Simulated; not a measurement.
# Vibrational spectrum of crystalline ZrN

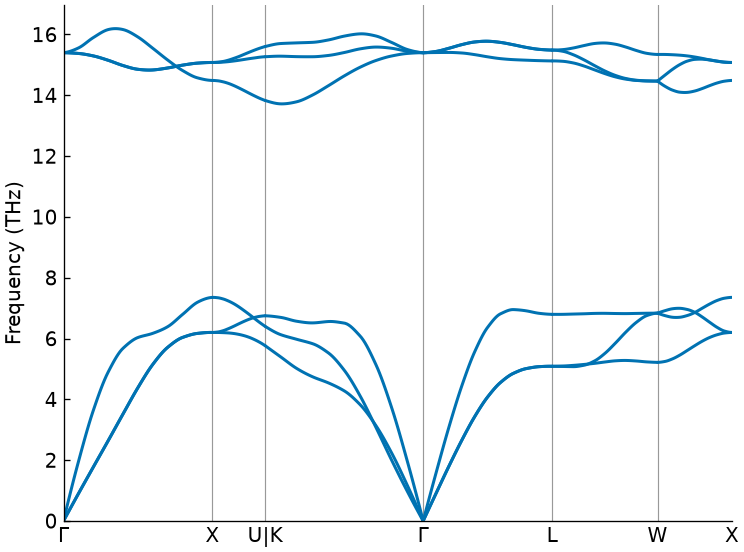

ZrN (space group Fm3̄m, No. 225), a = 4.524 Å. The plot shows phonons computed with LDA from force constants that density-functional perturbation theory gave on 4 × 4 × 4 wavevectors, at the computed lattice constants.

Between 7.35 and 13.72 THz there are no modes; this gap parts the acoustic from the optical branches on these lines. Along Γ–X, for example, the two lowest branches coincide: they are the transverse acoustic pair, which reaches 6.20 THz at X. The zero-point energy comes to 64 meV per atom.

| point | frequencies (THz) |
| --- | --- |
| Γ | 0.00 (3×), 15.40 (3×) |
| X | 6.20 (2×), 7.35, 14.49, 15.08 (2×) |
| U, K | 5.77, 6.40, 6.75, 13.83, 15.27, 15.60 |
| L | 5.09 (2×), 6.80, 15.13, 15.49 (2×) |
| W | 5.22, 6.84 (2×), 14.47 (2×), 15.34 |

Cost of the run (DFPT phonons, LDA, ZrN, 2 atoms, k-mesh 20×20×20, cutoff 420 eV, q-mesh 4×4×4): 13 min of wall time on 4 threads of Intel Xeon at 2.70GHz, shared host.
